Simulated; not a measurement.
# Vibrational spectrum of crystalline TiC

TiC in the cubic space group Fm3̄m; a = 4.293 Å. The phonons were computed with PBEsol by linear response on a 4 × 4 × 4 mesh of wavevectors, at the computed lattice constants. Acoustic and optical branches have colours of their own. The density of states is smoothed a little.

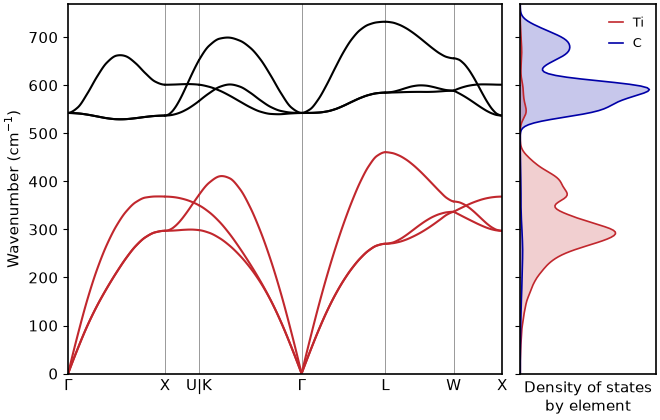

On the lines shown the spectrum ends at 732 cm⁻¹, at L. Between 461 and 529 cm⁻¹ there are no modes; this gap parts the acoustic from the optical branches. Under the gap Ti carries about 95 % of the kinetic energy, over it C carries about 95 %. Half of the modes lie below 461 cm⁻¹, and the density of states is highest near 591 cm⁻¹. The slopes of the acoustic branches next to Γ give speeds of sound towards X of 6.7 km/s for the two transverse waves and 10.4 km/s for the longitudinal one. At 300 K the thermal energy kT corresponds to 209 cm⁻¹; the harmonic heat capacity then reaches 68 % of the classical 3R per mole of atoms. The zero-point energy comes to 85 meV per atom.

The run (DFPT phonons, PBEsol, TiC, 2 atoms, k-mesh 16×16×16, cutoff 420 eV, q-mesh 4×4×4) took 2 min on 8 threads of Arm Neoverse V1, shared host.
